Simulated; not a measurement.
# Structure of BBr₃

BBr₃ in the hexagonal space group P6₃/m; a = 6.587 Å and c = 7.043 Å. This is the relaxed structure, by r²SCAN.

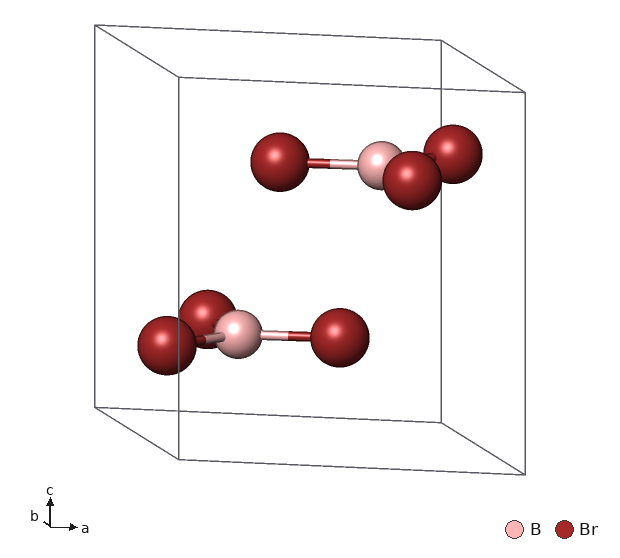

Thin lines mark the conventional cell.

Each B has three Br neighbours, 1.90 Å away, in a flat triangle. Each Br is bound to one B. The bonds drawn end within small groups of atoms, which aren't bound to one another.

The conventional cell holds 2 formula units in 264.6 Å³, which makes a density of 3.14 g/cm³. Whether BBr₃ takes this structure at room conditions isn't tested here.

The run (cell relaxation, r2SCAN, BBr3, 8 atoms, k-mesh 5×5×4, cutoff 500 eV) took 90 s on 1 thread of Arm Neoverse N1, shared host.
